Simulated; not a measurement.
**Run report: GeW8H2C8, nudged elastic band (part 2 of 2)**

Continued. System: GeW8H2C8 (slab, 19 atoms in the cell). Method: DFT PBE, scalar-relativistic, plane waves, PAW, PAW set soft_1, no spin polarisation; cutoff 420 eV, 4×4×1 k-mesh, Gaussian smearing of 0.05 eV. The structure derives from an entry of the Crystallography Open Database. One setting was made poor on purpose. The input holds or restrains some coordinates. It belongs to a series of runs on one base structure; here: band between the two ends.

Geometry of the input (Å; fractional positions):
```
5.6955  0.0000  0.0000
-2.8478  4.9325  0.0000
0.0000  0.0000  16.1959
W  0.0000  0.0000  0.0617
C  0.3336  0.1664  0.1446
W  -0.0001  0.0019  0.2402
C  0.3323  0.1677  0.3123
W  0.0000  0.5000  0.0617
C  0.3340  0.6674  0.1446
W  -0.0017  0.5017  0.2378
C  0.3286  0.6686  0.3178
W  0.5000  0.0000  0.0617
C  0.8326  0.1660  0.1446
W  0.5000  0.0000  0.2412
C  0.8314  0.1714  0.3178
W  0.5000  0.5000  0.0617
C  0.8325  0.6675  0.1437
W  0.4981  0.5001  0.2402
C  0.8319  0.6681  0.3103
Ge 0.0662  0.4338  0.4033
H  0.2055  0.2948  0.4479
H  -0.0631  0.5630  0.4565
```

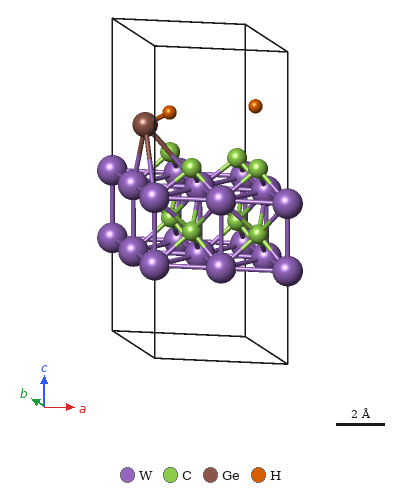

*The input geometry (ball-and-stick view of the cell of the calculation, with the vacuum cut short, seen slightly off an axis). An atom can appear more than once, as a periodic image.*

Output, continued
```
  k-point 0: bands = ["-68.6831", "-68.6415", "-68.6179", "-68.6026", "-68.5947", "-68.5569", "-68.4822", "-68.4557", "-33.5021", "-33.4821", "-33.4675", "-33.3404", "-33.3281", "-33.3186", "-33.2635", "-33.1111", "-33.0434", "-33.0288", "-32.9023", "-32.7684", "-32.7358", "-32.7139", "-32.6846", "-32.6787", "-32.6479", "-32.6228", "-32.6195", "-32.6152", "-32.4740", "-32.4690", "-32.4019", "-32.4004", "-19.2817", "-19.2378", "-19.2324", "-19.2083", "-19.1569", "-8.8249", "-7.0502", "-6.0814", "-6.0598", "-6.0378", "-5.4790", "-5.3109", "-5.2184", "-3.7933", "-1.6717", "-1.6292", "-1.5524", "-1.4358", "-1.3165", "-1.3144", "-1.2120", "0.1729", "0.3000", "1.0094", "1.0554", "1.6427", "1.7235", "1.7403", "1.7632", "1.7924", "1.8034", "2.1233", "2.1254", "2.4371", "2.7431", "3.0304", "3.1323", "3.1411", "3.4302", "3.9490", "3.9860", "4.1423", "4.1633", "4.8706", "5.3260", "5.5138", "5.5341", "5.6676", "5.7033", "5.7510", "6.0180", "6.4000", "7.4712", "7.4767", "7.5284", "7.5672", "7.5870", "7.6014", "8.7277", "8.7613", "8.7784", "8.8547", "9.7124", "10.0609", "10.0718", "10.0888", "10.2401"]
  k-point 1: bands = ["-68.6729", "-68.6377", "-68.6226", "-68.6031", "-68.5986", "-68.5590", "-68.4798", "-68.4612", "-33.4225", "-33.3947", "-33.3443", "-33.2623", "-33.2566", "-33.2433", "-33.2007", "-33.1154", "-33.0482", "-33.0365", "-32.8899", "-32.8024", "-32.7950", "-32.7714", "-32.7015", "-32.6961", "-32.6852", "-32.6692", "-32.6568", "-32.6259", "-32.5870", "-32.5434", "-32.5049", "-32.4332", "-19.2817", "-19.2377", "-19.2323", "-19.2082", "-19.1569", "-8.4535", "-6.9879", "-6.4020", "-6.0350", "-6.0063", "-5.5703", "-5.2342", "-5.1200", "-3.4473", "-1.4392", "-1.3536", "-1.2904", "-1.1538", "-1.0860", "-0.9917", "-0.8662", "0.1083", "0.4921", "0.6559", "1.0031", "1.1645", "1.4203", "1.5923", "1.7375", "1.9551", "2.0170", "2.2658", "2.4326", "2.4712", "2.6516", "2.9303", "3.1061", "3.1651", "3.4454", "3.7638", "3.8716", "4.0154", "4.2048", "4.5065", "4.5814", "4.7384", "4.8807", "5.0732", "5.2559", "5.6724", "5.8414", "6.1039", "6.9990", "7.2273", "7.3245", "7.5095", "7.5366", "7.9502", "8.2435", "8.3204", "8.6222", "8.8036", "8.8238", "9.5271", "9.6815", "9.8369", "10.0555"]
  k-point 2: bands = ["-68.6525", "-68.6454", "-68.6268", "-68.6045", "-68.6002", "-68.5615", "-68.4734", "-68.4709", "-33.3195", "-33.2839", "-33.2176", "-33.1622", "-33.1567", "-33.1331", "-33.0605", "-33.0381", "-33.0151", "-32.9980", "-32.9069", "-32.8984", "-32.8856", "-32.8758", "-32.8662", "-32.8040", "-32.7991", "-32.7787", "-32.6832", "-32.6719", "-32.6003", "-32.5765", "-32.5140", "-32.5073", "-19.2817", "-19.2377", "-19.2323", "-19.2082", "-19.1569", "-7.7151", "-7.3288", "-6.7435", "-5.9962", "-5.9667", "-5.6511", "-5.1154", "-5.0083", "-3.0853", "-1.1236", "-1.0702", "-1.0485", "-0.7866", "-0.5576", "-0.2875", "-0.2013", "-0.1384", "0.1248", "0.2062", "0.7190", "0.9590", "1.3305", "1.4120", "1.5435", "1.7664", "1.9891", "2.4260", "2.4642", "2.5681", "2.9103", "2.9560", "3.3487", "3.4797", "3.5012", "3.5516", "3.6247", "3.7421", "3.7773", "3.9223", "3.9636", "4.1938", "4.4093", "4.5785", "4.6210", "5.8164", "6.1787", "6.5177", "6.6068", "6.7630", "6.7868", "7.0569", "7.1595", "7.2516", "7.2652", "8.1221", "8.2055", "8.6832", "8.9603", "9.3617", "9.5876", "9.9136", "10.0039"]
  k-point 9: bands = ["-68.6576", "-68.6338", "-68.6318", "-68.6140", "-68.5947", "-68.5519", "-68.4956", "-68.4557", "-33.3171", "-33.2876", "-33.2213", "-33.1779", "-33.1451", "-33.1204", "-33.0815", "-33.0495", "-33.0278", "-32.9510", "-32.9447", "-32.8827", "-32.8733", "-32.8655", "-32.8595", "-32.8081", "-32.7939", "-32.7485", "-32.7311", "-32.6501", "-32.6225", "-32.5675", "-32.5304", "-32.4956", "-19.2817", "-19.2378", "-19.2323", "-19.2083", "-19.1569", "-7.7101", "-7.3618", "-6.7485", "-5.9820", "-5.9771", "-5.5812", "-5.1377", "-4.9431", "-3.2340", "-1.1442", "-1.0328", "-1.0312", "-0.7887", "-0.4379", "-0.3521", "-0.2609", "-0.1281", "0.0766", "0.2043", "0.5090", "1.1413", "1.2507", "1.4506", "1.7825", "1.8630", "1.9780", "2.3481", "2.4585", "2.4850", "2.7676", "3.1479", "3.2918", "3.3637", "3.5256", "3.5887", "3.6748", "3.7667", "3.8081", "3.9019", "3.9987", "4.2271", "4.2648", "4.5676", "4.6843", "5.6861", "6.2946", "6.5158", "6.7278", "6.7634", "6.7911", "6.9573", "7.1334", "7.2322", "7.2819", "8.1289", "8.2049", "8.9908", "9.1439", "9.2161", "9.6517", "10.1474", "10.1709"]
this run last wrote the band of iteration 7 to [file]
--- NEB band (6 images, 7 band iterations, 249 SCF iterations) ---
  forward barrier  = 0.031853 eV
  backward barrier = 1.781223 eV
  lagrangian_above_aufbau_ev (what the smearing adds, to first order; not taken off the barriers): saddle image -0.006212 eV, end points -0.010309 and -0.003018 eV
  energies are F+E_penalty+E_count in eV, relative to image 0
  image     s (Å)  Δ vs image 0  max|band force component| (eV/Å)
      0    0.0000      0.000000                                 —
  *   1    0.5164      0.031853                          1.377e-2
      2    1.0328     -0.460675                          4.143e-2
      3    1.5495     -1.544627                          2.631e-2
      4    2.0665     -1.735744                          2.266e-2
      5    2.5835     -1.749369                                 —
  highest-image geometry (image 1):
  cell:  # Å, volume = 454.9940 Å³
    - [5.69554, 0.0, 0.0]
    - [-2.84777, 4.932482, 0.0]
    - [0.0, 0.0, 16.195905]
  atoms:
    - { symbol: W, position: [0.0, 0.0, 0.06174400000000001] }
    - { symbol: C, position: [0.3338573101784958, 0.16614216131902929, 0.144602661749488] }
    - { symbol: W, position: [0.0004631971382548295, 0.0010837795271854231, 0.23973651106791397] }
    - { symbol: C, position: [0.332314172094507, 0.16768838446197037, 0.3135858023862298] }
    - { symbol: W, position: [3.999999997894577e-9, 0.5000000059999999, 0.06174400000000001] }
    - { symbol: C, position: [0.3340789226561494, 0.6673542111829557, 0.14467992574728497] }
    - { symbol: W, position: [-0.0009386962351616845, 0.5009389252186436, 0.23837281593856857] }
    - { symbol: C, position: [0.33225911112079964, 0.6691158632952562, 0.31773976746184734] }
    - { symbol: W, position: [0.49999999999999994, 0.0, 0.06174400000000001] }
    - { symbol: C, position: [0.832645127546102, 0.16592052934356222, 0.1446799686745581] }
    - { symbol: W, position: [0.4999245037644866, 7.512066689870016e-5, 0.24137742765357054] }
    - { symbol: C, position: [0.8308842190651938, 0.16774259315626613, 0.3177393989520971] }
    - { symbol: W, position: [0.5000000039999999, 0.5000000059999999, 0.06174400000000001] }
    - { symbol: C, position: [0.8331390829299975, 0.6668608329630867, 0.1437666417889594] }
    - { symbol: W, position: [0.498916324658767, 0.4995365727816915, 0.23973668601426545] }
    - { symbol: C, position: [0.8320085981824522, 0.6679938299718117, 0.3106971310342442] }
    - { symbol: Ge, position: [0.07592011141912813, 0.42408177647252315, 0.4022311369978085] }
    - { symbol: H, position: [0.23176098352618804, 0.26822910320888493, 0.4253887756313403] }
    - { symbol: H, position: [-0.0428336753226089, 0.5428462157213492, 0.464033591456838] }
```

The last band as extended XYZ (Å, eV, eV/Å)
```
19
Lattice="5.6955 0.0000 0.0000 -2.8478 4.9325 0.0000 0.0000 0.0000 16.1959" Properties=species:S:1:pos:R:3:forces:R:3 image=0 energy=-89407.41019
W     0.0000    0.0000    1.0000   -0.0217   0.1086  -0.0459
C     1.4261    0.8208    2.3427   -0.0003   0.0006   0.0043
W    -0.0059    0.0094    3.8896    0.0054  -0.0033  -0.0020
C     1.4152    0.8272    5.0588   -0.0075   0.0033   0.0041
W    -1.4239    2.4662    1.0000    0.0665  -0.0387  -0.1475
C     0.0019    3.2920    2.3416   -0.0002   0.0001   0.0034
W    -1.4384    2.4746    3.8515    0.0077  -0.0035  -0.0131
C    -0.0325    3.2977    5.1475   -0.0060  -0.0007   0.0063
W     2.8478    0.0000    1.0000    0.0532  -0.0311   0.2286
C     4.2694    0.8185    2.3416   -0.0002   0.0003   0.0038
W     2.8477    0.0000    3.9059    0.0089  -0.0050  -0.0027
C     4.2473    0.8456    5.1475   -0.0017   0.0034   0.0059
W     1.4239    2.4662    1.0000   -0.1054  -0.0358  -0.0454
C     2.8410    3.2922    2.3268    0.0013  -0.0004   0.0023
W     1.4128    2.4666    3.8896    0.0051  -0.0022  -0.0045
C     2.8357    3.2953    5.0249   -0.0051   0.0041   0.0078
Ge   -0.8584    2.1396    6.5312    0.0004   0.0011   0.0011
H     0.3310    1.4540    7.2546    0.0066  -0.0049  -0.0018
H    -1.9626    2.7769    7.3941   -0.0070   0.0042  -0.0050
19
Lattice="5.6955 0.0000 0.0000 -2.8478 4.9325 0.0000 0.0000 0.0000 16.1959" Properties=species:S:1:pos:R:3:forces:R:3 image=1 energy=-89407.37833
W     0.0000    0.0000    1.0000   -0.0220   0.0688  -0.0760
C     1.4284    0.8195    2.3420   -0.0018   0.0011   0.0035
W    -0.0004    0.0053    3.8828   -0.0049  -0.0008   0.0009
C     1.4152    0.8271    5.0788   -0.0055   0.0030   0.0096
W    -1.4239    2.4662    1.0000    0.1049  -0.0605  -0.1448
C     0.0023    3.2917    2.3432    0.0007  -0.0005  -0.0008
W    -1.4319    2.4709    3.8607    0.0006  -0.0003  -0.0005
C    -0.0131    3.3004    5.1461   -0.0044   0.0074  -0.0110
W     2.8478    0.0000    1.0000    0.0522  -0.0302   0.2679
C     4.2699    0.8184    2.3432    0.0008  -0.0004  -0.0008
W     2.8471    0.0004    3.9093    0.0140  -0.0080   0.0021
C     4.2546    0.8274    5.1461   -0.0086   0.0000  -0.0109
W     1.4239    2.4662    1.0000   -0.0706  -0.0154  -0.0760
C     2.8461    3.2893    2.3284   -0.0001   0.0001   0.0029
W     1.4190    2.4640    3.8828   -0.0017   0.0047   0.0009
C     2.8364    3.2949    5.0320   -0.0027   0.0015  -0.0029
Ge   -0.7753    2.0918    6.5145   -0.0056   0.0032   0.0063
H     0.5561    1.3230    6.8896   -0.0240   0.0139   0.0359
H    -1.7899    2.6776    7.5154   -0.0213   0.0122  -0.0063
19
Lattice="5.6955 0.0000 0.0000 -2.8478 4.9325 0.0000 0.0000 0.0000 16.1959" Properties=species:S:1:pos:R:3:forces:R:3 image=2 energy=-89407.87086
W     0.0000    0.0000    1.0000   -0.0340   0.0859   0.1023
C     1.4263    0.8207    2.3581   -0.0178   0.0103   0.0936
W    -0.0094    0.0112    3.8854   -0.0852   0.0553   0.0098
C     1.3509    0.8642    5.2402   -0.3608   0.2084   0.8781
W    -1.4239    2.4662    1.0000    0.0404  -0.0233  -0.2125
C    -0.0014    3.2977    2.3515   -0.0312   0.0359   0.0504
W    -1.4390    2.4750    3.8575   -0.0713   0.0412  -0.0551
C    -0.0026    3.2974    5.1645    0.0942  -0.0301   0.1186
W     2.8478    0.0000    1.0000   -0.0297   0.0172   0.5798
C     4.2628    0.8186    2.3515   -0.0467   0.0091   0.0505
W     2.8225    0.0146    3.9495   -0.1071   0.0617   0.2112
C     4.2625    0.8198    5.1645    0.0732  -0.0666   0.1185
W     1.4239    2.4662    1.0000   -0.0914  -0.0135   0.1023
C     2.8447    3.2901    2.3305   -0.0098   0.0057   0.0211
W     1.4095    2.4688    3.8854   -0.0905   0.0460   0.0098
C     2.8255    3.3012    5.0433   -0.0194   0.0112   0.0886
Ge   -0.8382    2.1281    6.4888   -0.3619   0.2090  -0.1621
H     0.8041    1.1799    6.5145    1.3699  -0.7908  -2.0859
H    -1.8283    2.6997    7.5281   -0.2206   0.1273   0.0811
19
Lattice="5.6955 0.0000 0.0000 -2.8478 4.9325 0.0000 0.0000 0.0000 16.1959" Properties=species:S:1:pos:R:3:forces:R:3 image=3 energy=-89408.95481
W     0.0000    0.0000    1.0000   -0.0091   0.1128   0.1180
C     1.4256    0.8211    2.3684    0.0065  -0.0037   0.0206
W    -0.0128    0.0091    3.8792   -0.0160  -0.0162  -0.0054
C     1.3968    0.8377    5.2192    0.0794  -0.0459  -0.0304
W    -1.4239    2.4662    1.0000   -0.0214   0.0123  -0.3702
C    -0.0053    3.2987    2.3517   -0.0081  -0.0035   0.0031
W    -1.4404    2.4758    3.8368    0.0239  -0.0137  -0.0520
C     0.0145    3.2881    5.1854    0.0255  -0.0205   0.0358
W     2.8478    0.0000    1.0000   -0.0692   0.0400   0.5767
C     4.2600    0.8214    2.3517   -0.0010   0.0088   0.0030
W     2.8297    0.0104    3.9500    0.0220  -0.0128  -0.0154
C     4.2791    0.8097    5.1854    0.0305  -0.0118   0.0359
W     1.4239    2.4662    1.0000   -0.1022  -0.0486   0.1180
C     2.8388    3.2935    2.3315   -0.0111   0.0064   0.0035
W     1.4096    2.4727    3.8792    0.0061   0.0220  -0.0053
C     2.8349    3.2958    5.0548   -0.0055   0.0031   0.0246
Ge   -1.0289    2.2382    6.4212   -0.3394   0.1958  -0.1162
H     1.1318    0.9907    6.2912    0.5721  -0.3303  -0.3844
H    -1.9321    2.7597    7.5517   -0.1831   0.1057   0.0403
19
Lattice="5.6955 0.0000 0.0000 -2.8478 4.9325 0.0000 0.0000 0.0000 16.1959" Properties=species:S:1:pos:R:3:forces:R:3 image=4 energy=-89409.14593
W     0.0000    0.0000    1.0000    0.0647   0.0695   0.1677
C     1.4276    0.8199    2.3766    0.0072  -0.0042   0.0016
W    -0.0028    0.0019    3.8957   -0.0116  -0.0132   0.0078
C     1.4439    0.8105    5.2042    0.0162  -0.0095  -0.0250
W    -1.4239    2.4662    1.0000   -0.0229   0.0132  -0.6820
C     0.0035    3.2933    2.3404    0.0002  -0.0028   0.0004
W    -1.4285    2.4689    3.7931    0.0006   0.0000  -0.0048
C     0.0088    3.2854    5.1828   -0.0039  -0.0058   0.0023
W     2.8478    0.0000    1.0000   -0.0596   0.0343   0.3359
C     4.2691    0.8165    2.3404    0.0026   0.0013   0.0005
W     2.8514   -0.0021    3.9164    0.0141  -0.0082  -0.0155
C     4.2786    0.8159    5.1827    0.0031   0.0065   0.0030
W     1.4239    2.4662    1.0000   -0.0279  -0.0908   0.1678
C     2.8337    3.2965    2.3332   -0.0045   0.0026   0.0016
W     1.4208    2.4677    3.8957    0.0057   0.0169   0.0078
C     2.8604    3.2811    5.1025   -0.0105   0.0059  -0.0092
Ge   -1.3236    2.4084    6.3134   -0.0387   0.0216  -0.0151
H     1.3854    0.8443    6.2935    0.0468  -0.0270   0.0228
H    -1.8308    2.7009    7.7211    0.0182  -0.0104   0.0326
19
Lattice="5.6955 0.0000 0.0000 -2.8478 4.9325 0.0000 0.0000 0.0000 16.1959" Properties=species:S:1:pos:R:3:forces:R:3 image=5 energy=-89409.15956
W     0.0000    0.0000    1.0000    0.0670   0.0406   0.2433
C     1.4236    0.8225    2.3788    0.0022   0.0000  -0.0018
W    -0.0024   -0.0011    3.9053   -0.0113  -0.0051  -0.0109
C     1.4233    0.8234    5.2103   -0.0013   0.0026   0.0039
W    -1.4239    2.4662    1.0000    0.0010   0.0012  -0.7056
C     0.0094    3.2940    2.3360    0.0015  -0.0010  -0.0050
W    -1.4236    2.4666    3.7867   -0.0025  -0.0004   0.0000
C    -0.0048    3.2867    5.1591    0.0081   0.0015   0.0036
W     2.8478    0.0000    1.0000   -0.0670   0.0412   0.2408
C     4.2718    0.8113    2.3359    0.0001  -0.0015  -0.0023
W     2.8503   -0.0009    3.9049    0.0079  -0.0057  -0.0095
C     4.2712    0.8280    5.1585    0.0027  -0.0102   0.0016
W     1.4239    2.4662    1.0000    0.0006  -0.0745   0.2442
C     2.8388    3.2938    2.3361   -0.0007  -0.0016  -0.0024
W     1.4240    2.4698    3.9051   -0.0019   0.0102  -0.0103
C     2.8519    3.2866    5.1612   -0.0064   0.0032   0.0061
Ge   -1.4259    2.4682    6.2950    0.0017   0.0019  -0.0216
H     1.4244    0.8251    6.3021   -0.0005  -0.0045  -0.0017
H    -1.4118    2.4545    7.8131   -0.0014   0.0020   0.0275
```

Key numbers

```json
{"quantity": "outcome", "value": "converged under the restraints of the input"}
{"quantity": "highest image above the start", "value": "0.032 eV"}
{"quantity": "highest image above the end", "value": "1.781 eV"}
{"quantity": "electrons treated", "value": "160"}
{"quantity": "hardware", "value": "4 threads of Arm Neoverse V2, 24 GiB of memory available, shared host"}
{"quantity": "wall time", "value": "5.6 min (CPU time 21 min)"}
{"quantity": "peak memory", "value": "2.8 GiB"}
```

A deliberately poor setting: no climbing. Spin–orbit coupling is left out, which matters for W. Whether the highest image is a saddle point, and of what order, was not checked.
